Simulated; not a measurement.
# CH₅NTeZn: single points with varied inputs

How do the results and run time of CH₅NTeZn respond when the settings are drawn wide?

Method: the settings change from run to run; program: unnamed code, Gaussian basis.

1 further run of the same task is left out (for a known fault of the program). Runs told in other sessions of the task aren't counted.

### 1 The molecule

An earlier PBE0-D4 in a triple-zeta def2 set relaxation fixed the geometry. Te takes a core potential in def2 sets; no spin-orbit term is included.

SMILES `[NH2][Zn][CH2][TeH]`, 9 atoms, charge 0, spin multiplicity 1.

Atoms are counted from 1 here; the program's logs count them from 0.

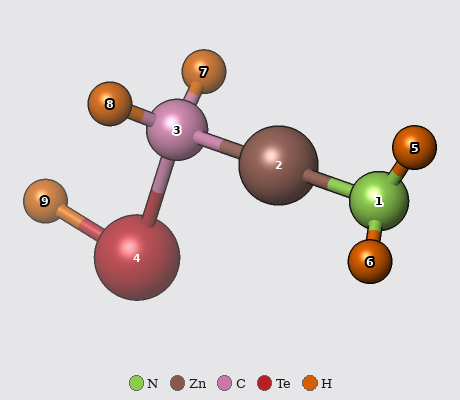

The geometry (nitrogen green, zinc brown, carbon pink, tellurium red, hydrogen orange); atoms are numbered from 1 in the order of the file.

### 2 rPW86-PBE/def2-TZVPP

Options: atoms shaken by 0.08 Å.

in.yaml

```yaml
crystal:
  periodic: [false, false, false]
  atoms:
    - {symbol: N, position_ang: [-2.237442, 1.604851, 0.350659]}
    - {symbol: Zn, position_ang: [-0.692942, 0.400522, 0.362450]}
    - {symbol: C, position_ang: [0.767531, -0.898293, 0.100295]}
    - {symbol: Te, position_ang: [1.698091, -0.732000, -1.770957]}
    - {symbol: H, position_ang: [-2.620263, 1.419222, 1.329972]}
    - {symbol: H, position_ang: [-1.821572, 2.452750, 0.111633]}
    - {symbol: H, position_ang: [0.569613, -1.937330, 0.099371]}
    - {symbol: H, position_ang: [1.459026, -0.673944, 0.838926]}
    - {symbol: H, position_ang: [3.122181, -1.814446, -1.530404]}
basis:
  gaussian: {orbitals: def2-TZVPP}
hamiltonian: {xc: {name: rPW86-PBE}}
output: {forces: true}
```

Command:

```console
$ dft run in.yaml --threads 4 --pin off --events-out ev --progress --plain --max-ram 10444MiB
```

What it wrote, shortened:

```text
Functional definition: rPW86-PBE
  name "rPW86-PBE"
  cite "Murray, Lee & Langreth, J. Chem. Theory Comput. 5, 2754 (2009) doi:10.1021/ct900365q"
  cite "Perdew, Burke & Ernzerhof, Phys. Rev. Lett. 77, 3865 (1996) doi:10.1103/PhysRevLett.77.3865"
  parent pbe
[...]
1515 factors; their error is unknown
[...]
mean field -58355.96577012 eV, -2144.5421869577 hartree, gradient 1.8e-5 eV, S^2 0.000000; 0 other end points of the search recorded, 0 dependent functions left out
[...]
reference -58355.96589157 eV, -2144.5421914208 hartree; 36, 36 occupied and 210, 210 virtual orbitals, 1515 factors
Total energy: -58355.96589157 eV, -2144.5421914208 hartree
Atom 0 at    -2.237442     1.604851     0.350659 Å, force    -0.035010    -4.266236     1.400226 eV/Å
Atom 1 at    -0.692942     0.400522     0.362450 Å, force    -0.910915     0.156174    -0.542920 eV/Å
Atom 2 at     0.767531    -0.898293     0.100295 Å, force    -1.119595     0.310031    -0.478919 eV/Å
Atom 3 at     1.698091    -0.732000    -1.770957 Å, force     1.600300    -0.145547    -1.438359 eV/Å
Atom 4 at    -2.620263     1.419222     1.329972 Å, force     0.586458     1.433946    -1.531045 eV/Å
Atom 5 at    -1.821572     2.452750     0.111633 Å, force     0.342622     2.364201     0.418370 eV/Å
Atom 6 at     0.569613    -1.937330     0.099371 Å, force    -0.865686    -1.021725     0.595168 eV/Å
Atom 7 at     1.459026    -0.673944     0.838926 Å, force     1.497065     0.415534     1.546209 eV/Å
Atom 8 at     3.122181    -1.814446    -1.530404 Å, force    -1.095240     0.753622     0.031270 eV/Å
Dipole moment:     0.002637     0.048181     0.501688 e Å
```

Wall time 5.5 s (4 threads of Arm Neoverse V2, shared host); peak memory 0.39 GiB.

Largest force 4.490 eV/Å, dipole 2.42 D.

### 3 B3LYP/def2-mTZVP

This run has unrestricted orbitals, a point charge of -1.00 e beside it, D4 dispersion, the search for lower states set to light.

in.yaml

```yaml
crystal:
  periodic: [false, false, false]
  atoms:
    - {symbol: N, position_ang: [-2.094763, 1.505087, 0.385836]}
    - {symbol: Zn, position_ang: [-0.666693, 0.387152, 0.311133]}
    - {symbol: C, position_ang: [0.797806, -0.859310, 0.138060]}
    - {symbol: Te, position_ang: [1.705481, -0.674668, -1.794867]}
    - {symbol: H, position_ang: [-2.725922, 1.446044, 1.171287]}
    - {symbol: H, position_ang: [-1.966492, 2.478520, 0.151534]}
    - {symbol: H, position_ang: [0.450660, -1.886181, 0.251629]}
    - {symbol: H, position_ang: [1.560719, -0.646820, 0.886794]}
    - {symbol: H, position_ang: [2.939205, -1.749824, -1.501386]}
basis:
  gaussian: {orbitals: def2-mTZVP, point_charges: [{charge: -1.00, position_ang: [7.418, 0.874, -0.789]}]}
magnetization: {spin_polarized: true, initial_magnetization: 0}
hamiltonian: {xc: {name: B3LYP}, dispersion: d4}
scf: {lower_state_search: light}
output: {forces: true}
```

The command is unchanged.

What it wrote, shortened:

```text
Functional definition: B3LYP
  name "B3LYP"
  cite "Stephens, Devlin, Chabalowski & Frisch, J. Phys. Chem. 98, 11623 (1994) doi:10.1021/j100096a001"
  cite "Becke, Phys. Rev. A 38, 3098 (1988) doi:10.1103/PhysRevA.38.3098"
  cite "Lee, Yang & Parr, Phys. Rev. B 37, 785 (1988) doi:10.1103/PhysRevB.37.785"
  cite "Vosko, Wilk & Nusair, Can. J. Phys. 58, 1200 (1980) doi:10.1139/p80-159"
[...]
1290 factors; integrals over basis functions are off by at most 1.1e-3 eV
[...]
mean field -58325.93254003 eV, -2143.4384861092 hartree, gradient 3.0e-5 eV, S^2 0.000000; 0 other end points of the search recorded, 0 dependent functions left out
[...]
reference -58325.93281449 eV, -2143.4384961952 hartree; 36, 36 occupied and 86, 86 virtual orbitals, 1290 factors
Total energy: -58326.24254665 eV, -2143.4498786423 hartree
Atom 0 at    -2.094763     1.505087     0.385836 Å, force    -0.287692     0.062681    -0.106608 eV/Å
Atom 1 at    -0.666693     0.387152     0.311133 Å, force     0.269475    -0.138259     0.022712 eV/Å
Atom 2 at     0.797806    -0.859310     0.138060 Å, force    -0.096886    -0.205739     0.379105 eV/Å
Atom 3 at     1.705481    -0.674668    -1.794867 Å, force     0.013011     0.175723    -0.531461 eV/Å
Atom 4 at    -2.725922     1.446044     1.171287 Å, force    -0.107863     0.010120     0.147323 eV/Å
Atom 5 at    -1.966492     2.478520     0.151534 Å, force     0.036910     0.178238    -0.026434 eV/Å
Atom 6 at     0.450660    -1.886181     0.251629 Å, force     0.024919     0.054733     0.074712 eV/Å
Atom 7 at     1.560719    -0.646820     0.886794 Å, force    -0.045627    -0.034961    -0.032396 eV/Å
Atom 8 at     2.939205    -1.749824    -1.501386 Å, force     0.188327    -0.091812     0.063732 eV/Å
Dipole moment:     0.189467     0.068980     0.401913 e Å
```

Wall time 2.9 s (4 threads of Arm Neoverse V2, shared host); peak memory 0.44 GiB.

Largest force 0.560 eV/Å, dipole 2.16 D, ⟨S²⟩ 0.000.

### 4 B97/def2-TZVPD

Set apart from the defaults: a point charge of 2.00 e beside it.

Changes to in.yaml since step 3:

```diff
@@ -13,6 +13,3 @@
 basis:
-  gaussian: {orbitals: def2-mTZVP, point_charges: [{charge: -1.00, position_ang: [7.418, 0.874, -0.789]}]}
-magnetization: {spin_polarized: true, initial_magnetization: 0}
-hamiltonian: {xc: {name: B3LYP}, dispersion: d4}
-scf: {lower_state_search: light}
-output: {forces: true}
+  gaussian: {orbitals: def2-TZVPD, point_charges: [{charge: 2.00, position_ang: [7.768, 0.974, 0.459]}]}
+hamiltonian: {xc: {name: B97}}
```

The command is unchanged.

What it wrote, shortened:

```text
Functional definition: B97
  name "B97"
  cite "Becke, J. Chem. Phys. 107, 8554 (1997) doi:10.1063/1.475007"
[...]
      + integral(e_c_pw_opposite_spin*poly(b97_u_opposite, cos0, cos1, cos2))
1622 factors; their error is unknown
[...]
mean field -58320.57877389 eV, -2143.2417388323 hartree, gradient 1.3e-5 eV, S^2 0.000000; 0 other end points of the search recorded, 0 dependent functions left out
reference -58320.57882447 eV, -2143.2417406912 hartree; 36, 36 occupied and 193, 193 virtual orbitals, 1622 factors
Total energy: -58320.57882447 eV, -2143.2417406912 hartree
```

Wall time 6 s (4 threads of Arm Neoverse V2, shared host); peak memory 0.6 GiB.

### 5 BHLYP/def2-mTZVPP

Set apart from the defaults: D3(BJ) dispersion.

Changes to in.yaml since step 4:

```diff
@@ -13,3 +13,3 @@
 basis:
-  gaussian: {orbitals: def2-TZVPD, point_charges: [{charge: 2.00, position_ang: [7.768, 0.974, 0.459]}]}
-hamiltonian: {xc: {name: B97}}
+  gaussian: {orbitals: def2-mTZVPP}
+hamiltonian: {xc: {name: BHLYP}, dispersion: d3bj}
```

Same command.

What it wrote:

```text
Functional definition: BHLYP
  name "BHLYP"
  cite "Becke, J. Chem. Phys. 98, 1372 (1993) doi:10.1063/1.464304"
  cite "Becke, Phys. Rev. A 38, 3098 (1988) doi:10.1103/PhysRevA.38.3098"
  cite "Lee, Yang & Parr, Phys. Rev. B 37, 785 (1988) doi:10.1103/PhysRevB.37.785"
  parameter a = 0.5
  exchange = (1 - a)*b88_x + a*exact_x
  correlation = lyp_c
1413 factors; integrals over basis functions are off by at most 1.1e-3 eV
mean field evaluation 1: about -58310.1796 eV, gradient 6.4e1 eV
mean field evaluation 2: about -58306.5120 eV, gradient 7.8e1 eV
mean field evaluation 4: about -58317.7485 eV, gradient 4.1e0 eV
mean field evaluation 8: about -58317.8554 eV, gradient 2.4e-1 eV
mean field evaluation 16: about -58317.8555 eV, gradient 8.6e-5 eV
mean field -58317.85545892 eV, -2143.1416588532 hartree, gradient 8.6e-5 eV, S^2 0.000000; 0 other end points of the search recorded, 0 dependent functions left out
reference -58317.85563459 eV, -2143.1416653090 hartree; 36, 36 occupied and 101, 101 virtual orbitals, 1413 factors
Total energy: -58318.17689462 eV, -2143.1534713971 hartree
```

It took 1.6 s on 4 threads of Arm Neoverse V2, shared host; peak memory 0.33 GiB.

### 6 PBE0-DH/def2-TZVPD

Set apart from the defaults: charge +1, multiplicity 2.

Changes to in.yaml since step 5:

```diff
@@ -13,3 +13,6 @@
 basis:
-  gaussian: {orbitals: def2-mTZVPP}
-hamiltonian: {xc: {name: BHLYP}, dispersion: d3bj}
+  gaussian: {orbitals: def2-TZVPD}
+total_charge: 1
+magnetization: {spin_polarized: true, initial_magnetization: 1}
+hamiltonian: {xc: {name: PBE0-DH}}
+output: {forces: true}
```

The command is unchanged.

What it wrote, shortened:

```text
Functional definition: PBE0-DH
  name "PBE0-DH"
  cite "Brémond & Adamo, J. Chem. Phys. 135, 024106 (2011) doi:10.1063/1.3604569"
  cite "Perdew, Burke & Ernzerhof, Phys. Rev. Lett. 77, 3865 (1996) doi:10.1103/PhysRevLett.77.3865"
[...]
1806 factors; integrals over basis functions are off by at most 1.1e-3 eV
[...]
mean field -58296.09707243 eV, -2142.3420528980 hartree, gradient 1.3e-6 eV, S^2 0.757593; 1 other end points of the search recorded, 0 dependent functions left out
11 core orbitals not correlated, not the lowest: weight in the atoms' cores, before any rotation towards them, 1.000 or more for the frozen orbitals, at most 0.000 for the correlated occupied ones
reference -58296.09710095 eV, -2142.3420539461 hartree; 25, 24 occupied and 193, 194 virtual orbitals, 1806 factors
second order -48.67641163 eV of doubles, -0.00000000 eV of singles
[...]
Total energy: -58302.18165240 eV, -2142.5656570878 hartree
Atom 0 at    -2.094763     1.505087     0.385836 Å, force     0.452064    -0.220046    -0.011195 eV/Å
Atom 1 at    -0.666693     0.387152     0.311133 Å, force    -0.914436     0.639441     0.307563 eV/Å
Atom 2 at     0.797806    -0.859310     0.138060 Å, force     0.137456     0.283046    -0.613517 eV/Å
Atom 3 at     1.705481    -0.674668    -1.794867 Å, force    -0.084297    -0.412838     0.853382 eV/Å
Atom 4 at    -2.725922     1.446044     1.171287 Å, force     0.049611    -0.032512    -0.090575 eV/Å
Atom 5 at    -1.966492     2.478520     0.151534 Å, force    -0.027753    -0.102091     0.020667 eV/Å
Atom 6 at     0.450660    -1.886181     0.251629 Å, force     0.148500    -0.106924    -0.180310 eV/Å
Atom 7 at     1.560719    -0.646820     0.886794 Å, force     0.215503    -0.109883    -0.173234 eV/Å
Atom 8 at     2.939205    -1.749824    -1.501386 Å, force     0.023352     0.061808    -0.112781 eV/Å
Dipole moment:     0.720153    -0.397526    -0.092279 e Å
```

It took 38 s on 4 threads of Arm Neoverse V2, shared host; peak memory 1.3 GiB.

Largest force 1.157 eV/Å, ⟨S²⟩ 0.758.

### 7 wB97X/def2-SVP

Set apart from the defaults: charge +1, multiplicity 2, atoms shaken by 0.15 Å, high accuracy.

in.yaml

```yaml
crystal:
  periodic: [false, false, false]
  atoms:
    - {symbol: N, position_ang: [-2.032769, 1.325629, 0.239527]}
    - {symbol: Zn, position_ang: [-0.417230, 0.426940, 0.488301]}
    - {symbol: C, position_ang: [0.719992, -0.761924, 0.052713]}
    - {symbol: Te, position_ang: [1.778714, -0.645249, -1.831006]}
    - {symbol: H, position_ang: [-2.521460, 1.718276, 1.175785]}
    - {symbol: H, position_ang: [-1.998952, 2.850762, 0.147624]}
    - {symbol: H, position_ang: [0.746827, -2.188887, 0.057756]}
    - {symbol: H, position_ang: [1.448429, -0.487095, 0.886226]}
    - {symbol: H, position_ang: [2.943549, -1.701914, -1.651109]}
basis:
  gaussian: {orbitals: def2-SVP}
total_charge: 1
magnetization: {spin_polarized: true, initial_magnetization: 1}
hamiltonian: {xc: {name: wB97X}}
accuracy: high
output: {forces: true}
```

The command is unchanged.

What it wrote, shortened:

```text
Functional definition: wB97X
  name "wB97X"
  cite "Chai & Head-Gordon, J. Chem. Phys. 128, 084106 (2008) doi:10.1063/1.2834918"
  cite "Becke, J. Chem. Phys. 107, 8554 (1997) doi:10.1063/1.475007"
[...]
  # The coefficients of nought are those of the uniform gas.
[...]
      + exact_x_lr(omega)
[...]
      + integral(e_c_pw_opposite_spin*poly(b97_u_opposite, 1, cos1, cos2, cos3, cos4))
2561 factors; integrals over basis functions are off by at most 1.8e-8 eV
438 factors; integrals over basis functions are off by at most 1.9e-9 eV
[...]
mean field -58300.64086512 eV, -2142.5090341995 hartree, gradient 7.2e-8 eV, S^2 0.752892; 0 other end points of the search recorded, 0 dependent functions left out
[...]
reference -58300.64086143 eV, -2142.5090340639 hartree; 36, 35 occupied and 74, 75 virtual orbitals, 2561 factors
Total energy: -58300.64086143 eV, -2142.5090340639 hartree
Atom 0 at    -2.032769     1.325629     0.239527 Å, force    -1.069096     6.966549     2.907248 eV/Å
Atom 1 at    -0.417230     0.426940     0.488301 Å, force    -5.786913     4.248355     0.567704 eV/Å
Atom 2 at     0.719992    -0.761924     0.052713 Å, force     6.177003    -8.076485    -1.221383 eV/Å
Atom 3 at     1.778714    -0.645249    -1.831006 Å, force    -1.790656     1.618305    -0.003384 eV/Å
Atom 4 at    -2.521460     1.718276     1.175785 Å, force     1.058320    -2.163585    -2.090947 eV/Å
Atom 5 at    -1.998952     2.850762     0.147624 Å, force     0.637192    -5.148321    -0.418041 eV/Å
Atom 6 at     0.746827    -2.188887     0.057756 Å, force    -0.649484     4.650808     0.458665 eV/Å
Atom 7 at     1.448429    -0.487095     0.886226 Å, force     0.197627    -0.838687    -0.765266 eV/Å
Atom 8 at     2.943549    -1.701914    -1.651109 Å, force     1.226008    -1.256940     0.565404 eV/Å
Dipole moment:     0.921895    -0.280188     0.152136 e Å
```

It took 35 s on 4 threads of Arm Neoverse V2, shared host; peak memory 1.5 GiB.

Largest force 10.241 eV/Å, ⟨S²⟩ 0.753.

### 8 RPA/STO-3G

Options: charge -1, multiplicity 2, a grid of angular degree 47, correlated electrons set to outside_noble_gas.

in.yaml

```yaml
crystal:
  periodic: [false, false, false]
  atoms:
    - {symbol: N, position_ang: [-2.094763, 1.505087, 0.385836]}
    - {symbol: Zn, position_ang: [-0.666693, 0.387152, 0.311133]}
    - {symbol: C, position_ang: [0.797806, -0.859310, 0.138060]}
    - {symbol: Te, position_ang: [1.705481, -0.674668, -1.794867]}
    - {symbol: H, position_ang: [-2.725922, 1.446044, 1.171287]}
    - {symbol: H, position_ang: [-1.966492, 2.478520, 0.151534]}
    - {symbol: H, position_ang: [0.450660, -1.886181, 0.251629]}
    - {symbol: H, position_ang: [1.560719, -0.646820, 0.886794]}
    - {symbol: H, position_ang: [2.939205, -1.749824, -1.501386]}
basis:
  gaussian: {orbitals: STO-3G, final_grid: {core_spheres: 20, valence_spheres: 16, degree: 47}}
total_charge: -1
magnetization: {spin_polarized: true, initial_magnetization: 1}
hamiltonian: {xc: {name: HF}}
correlation: {method: rpa, electrons: outside_noble_gas}
```

Launched as before.

What it wrote, shortened:

```text
Functional definition: HF
  name "HF"
  cite "Fock, Z. Phys. 61, 126 (1930) doi:10.1007/BF01340294"
  parent pbe
[...]
658 factors; integrals over basis functions are off by at most 5.2e-4 eV
[...]
mean field -228532.72983755 eV, -8398.4229164822 hartree, gradient 3.0e-10 eV, S^2 2.543200; 18 other end points of the search recorded, 0 dependent functions left out
34 core orbitals not correlated: weight in the atoms' cores, before any rotation towards them, 0.996 or more for the frozen orbitals, at most 0.003 for the correlated occupied ones
reference -228532.72983755 eV, -8398.4229164822 hartree; 17, 16 occupied and 9, 10 virtual orbitals, 658 factors
Total energy: -228537.67017363 eV, -8398.6044704841 hartree
```

It took 16 s on 4 threads of Arm Neoverse V2, shared host; peak memory 0.34 GiB.

⟨S²⟩ 2.543. The spin excess of 1.79 shows a contaminated determinant.

### 9 B3LYP5/ANO-RCC-VTZP

This run has a point charge of 0.50 e beside it, high accuracy.

Changes to in.yaml since step 8:

```diff
@@ -13,6 +13,4 @@
 basis:
-  gaussian: {orbitals: STO-3G, final_grid: {core_spheres: 20, valence_spheres: 16, degree: 47}}
-total_charge: -1
-magnetization: {spin_polarized: true, initial_magnetization: 1}
-hamiltonian: {xc: {name: HF}}
-correlation: {method: rpa, electrons: outside_noble_gas}
+  gaussian: {orbitals: ANO-RCC-VTZP, point_charges: [{charge: 0.50, position_ang: [6.680, 0.958, -0.226]}]}
+hamiltonian: {xc: {name: B3LYP5}}
+accuracy: high
```

Launched as before.

What it wrote, shortened:

```text
Functional definition: B3LYP5
  name "B3LYP5"
  cite "Stephens, Devlin, Chabalowski & Frisch, J. Phys. Chem. 98, 11623 (1994) doi:10.1021/j100096a001"
  cite "Becke, Phys. Rev. A 38, 3098 (1988) doi:10.1103/PhysRevA.38.3098"
  cite "Lee, Yang & Parr, Phys. Rev. B 37, 785 (1988) doi:10.1103/PhysRevB.37.785"
  cite "Vosko, Wilk & Nusair, Can. J. Phys. 58, 1200 (1980) doi:10.1139/p80-159"
[...]
4880 factors; integrals over basis functions are off by at most 5.0e-9 eV
[...]
mean field -236341.23438326 eV, -8685.3801657424 hartree, gradient 3.6e-8 eV, S^2 0.000000; 0 other end points of the search recorded, 0 dependent functions left out
reference -236341.23443228 eV, -8685.3801675440 hartree; 50, 50 occupied and 207, 207 virtual orbitals, 4880 factors
Total energy: -236341.23443228 eV, -8685.3801675440 hartree
Relativity: scalar
```

Wall time 1.7 min (4 threads of Arm Neoverse V2, shared host); peak memory 2.6 GiB.

### 10 RPA/def2-TZVPP

This run has charge +1, multiplicity 2, atoms shaken by 0.03 Å, correlated electrons set to all.

in.yaml

```yaml
crystal:
  periodic: [false, false, false]
  atoms:
    - {symbol: N, position_ang: [-2.077100, 1.539768, 0.446994]}
    - {symbol: Zn, position_ang: [-0.680270, 0.352088, 0.324176]}
    - {symbol: C, position_ang: [0.778210, -0.838392, 0.144186]}
    - {symbol: Te, position_ang: [1.778144, -0.675399, -1.764840]}
    - {symbol: H, position_ang: [-2.680014, 1.455355, 1.211855]}
    - {symbol: H, position_ang: [-1.987983, 2.488961, 0.126353]}
    - {symbol: H, position_ang: [0.471427, -1.854229, 0.202724]}
    - {symbol: H, position_ang: [1.534478, -0.648094, 0.840043]}
    - {symbol: H, position_ang: [2.992728, -1.722443, -1.499716]}
basis:
  gaussian: {orbitals: def2-TZVPP}
total_charge: 1
magnetization: {spin_polarized: true, initial_magnetization: 1}
hamiltonian: {xc: {name: HF}}
correlation: {method: rpa, electrons: all}
```

The command is unchanged.

What it wrote:

```text
Functional definition: HF
  name "HF"
  cite "Fock, Z. Phys. 61, 126 (1930) doi:10.1007/BF01340294"
  parent pbe
  exchange = exact_x
  correlation = 0
1685 factors; integrals over basis functions are off by at most 1.1e-3 eV
mean field evaluation 1: about -58218.0981 eV, gradient 4.4e1 eV
mean field evaluation 2: about -58218.1088 eV, gradient 4.4e1 eV
mean field evaluation 4: about -58225.6088 eV, gradient 1.3e1 eV
mean field evaluation 8: about -58226.6719 eV, gradient 5.6e-1 eV
mean field evaluation 16: about -58226.6782 eV, gradient 2.0e-6 eV
mean field evaluation 32: about -58225.9569 eV, gradient 6.6e0 eV
mean field -58226.67818795 eV, -2139.7909559472 hartree, gradient 2.1e-6 eV, S^2 0.767453; 4 other end points of the search recorded, 0 dependent functions left out
reference -58226.67818795 eV, -2139.7909559472 hartree; 36, 35 occupied and 210, 211 virtual orbitals, 1685 factors
Total energy: -58279.61617438 eV, -2141.7363910660 hartree
```

It took 19 s on 4 threads of Arm Neoverse V2, shared host; peak memory 0.88 GiB.

⟨S²⟩ 0.767.

### 11 The runs in one table

| level | charge | multiplicity | geometry | functions | energy (eV) | time |
| --- | --- | --- | --- | --- | --- | --- |
| rPW86-PBE/def2-TZVPP | 0 | 1 | shaken | 246 | -58355.966 | 5.5 s |
| B3LYP/def2-mTZVP | 0 | 1 | relaxed, point charge | 122 | -58326.243 | 2.9 s |
| B97/def2-TZVPD | 0 | 1 | relaxed, point charge | 229 | -58320.579 | 6 s |
| BHLYP/def2-mTZVPP | 0 | 1 | relaxed | 137 | -58318.177 | 1.6 s |
| PBE0-DH/def2-TZVPD | 1 | 2 | relaxed | 229 | -58302.182 | 38 s |
| wB97X/def2-SVP | 1 | 2 | shaken | 110 | -58300.641 | 35 s |
| RPA/STO-3G | -1 | 2 | relaxed | 60 | -228537.670 | 16 s |
| B3LYP5/ANO-RCC-VTZP | 0 | 1 | relaxed, point charge | 257 | -236341.234 | 1.7 min |
| RPA/def2-TZVPP | 1 | 2 | shaken | 246 | -58279.616 | 19 s |

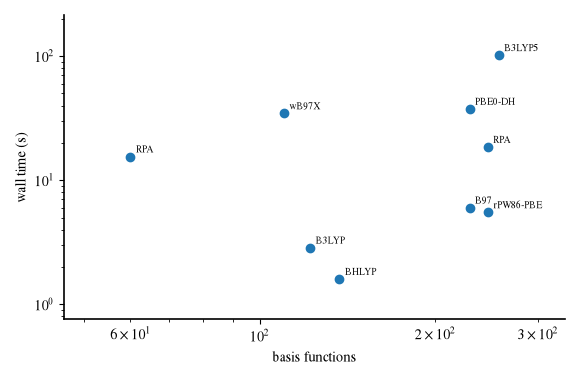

Wall time against the number of basis functions (shared host).

### 12 Results

| quantity | value |
| --- | --- |
| runs | 9 |
| quickest | BHLYP/def2-mTZVPP, 1.6 s |
| slowest | B3LYP5/ANO-RCC-VTZP, 1.7 min |

**Reading.** The runs differ in state or geometry as well as level, so their energies can't be set against each other. Run time spans a factor of 63, from BHLYP/def2-mTZVPP to B3LYP5/ANO-RCC-VTZP. The jobs differ in tasks and options as well as level.
